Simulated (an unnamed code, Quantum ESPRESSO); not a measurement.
## Si: heat capacity C_V against temperature, fitted and tested on a withheld row

This is not the structure that Si takes at ambient pressure and room temperature (diamond type); it is a model or a phase of other conditions.

System: Si, 1 Si in the cell, space group P6/mmm. Cell as run: a = 2.615, b = 2.615, c = 2.452 Å, angles 90.0, 90.0, 120.0°, 1 atoms.

Method: DFT LDA, scalar-relativistic, plane waves, PseudoDojo norm-conserving pseudopotentials (Quantum ESPRESSO 7.5). Settings shared by all rows: cutoff 32 Ry, 15×15×12 k-mesh, Gaussian occupations, smearing width 0.02 Ry, 3×3×4 q-mesh, acoustic sum rule “crystal”, DOS mesh 20×20×18. These are harmonic frequencies at zero temperature: anharmonic shifts and linewidths and thermal expansion are left out. No coupling constant is taken from ph.x, since the sums are unsound here: the spectrum is unstable, unfinished or interpolated from too coarse a mesh. The q mesh stands for a supercell only 7.8 Å across, so branches between the solved wavevectors are rough. The structure comes from a database and need not be the phase that is stable at ambient conditions. The cutoff lies under the value recommended for these files.

Harmonic thermodynamic functions per atom, summed over the density of states scaled to three modes an atom; melting is ignored.

Computed values, one withheld:

```csv
temperature (K),heat capacity C_V (J/mol-atom/K)
0,0.00
50,3.97
100,12.11
200,20.02
300,22.52
400,23.52
500,24.02
600,24.29
700,?
800,24.57
900,24.65
1000,24.70
```

Q: Fit the rows given and predict the heat capacity C_V at temperature = 700 K.

**Law.** At high temperature the harmonic heat capacity approaches 3R as C_V = 3R (1 − Θ²/20T² + b/T⁴), a parabola in 1/T², with Θ the second-moment Debye temperature. Only rows above 0.85 × 3R are used. In symbols, C_V = c0 + c1 w + c2 w², w = 10⁴/T², with heat capacity C_V in J/mol-atom/K.

**Fit.** Least squares on 7 rows gives c0 = 24.9381, c1 = -23.7819 and c2 = 18.1372.

```csv
temperature (K),w,computed,fit,computed − fit
300,0.11111,22.52,22.520,0.000
400,0.0625,23.52,23.523,-0.003
500,0.04,24.02,24.016,0.004
600,0.027778,24.29,24.291,-0.001
800,0.015625,24.57,24.571,-0.001
900,0.012346,24.65,24.647,0.003
1000,0.01,24.70,24.702,-0.002
```

The intercept, 24.94, stands against 3R = 24.94 J/(mol K). From the linear term, Θ = √(−20 × 10⁴ c1 / c0) = 437 K.

**Prediction.** At temperature = 700 K, w = 0.020408, so the law predicts 24.460 J/mol-atom/K. The computed value is 24.46 J/mol-atom/K, within one unit of its last digit of the prediction. The row lies between fitted rows, so this is an interpolation. The miss is of the size of the rounding of the printed values.

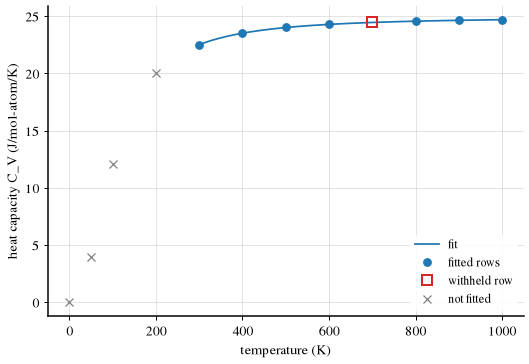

The rows, the fitted law and the withheld row.

Measured cost of this study's runs, whether or not they are used above (LDA, Si, 1 atom, k-mesh 15×15×12, cutoff 32 Ry, q-mesh 3×3×4), on shared hosts:

| program | run | hardware | wall time |
| --- | --- | --- | --- |
| Quantum ESPRESSO's ph.x | phonons by linear response | 4 MPI ranks of Arm Neoverse V2 | 2.7 min |
| Quantum ESPRESSO's matdyn.x | phonon density of states, Eliashberg function | 1 thread of Arm Neoverse V2 | 13 s |

Each time is that of one step. Some steps read the files of earlier runs, which need not all be listed here.

[Host names and launcher messages were left out of these logs when they were recorded.]

[Logs are printed without paths, hosts, clocks, repeated set-up lines and the standing remarks that a program may print on its own settings, such as how far it seeks lower states.]

[Hosts, paths, dates, database ids (printed as entryN), source tags and the programs' standing remarks are cut or masked in the printed files.]
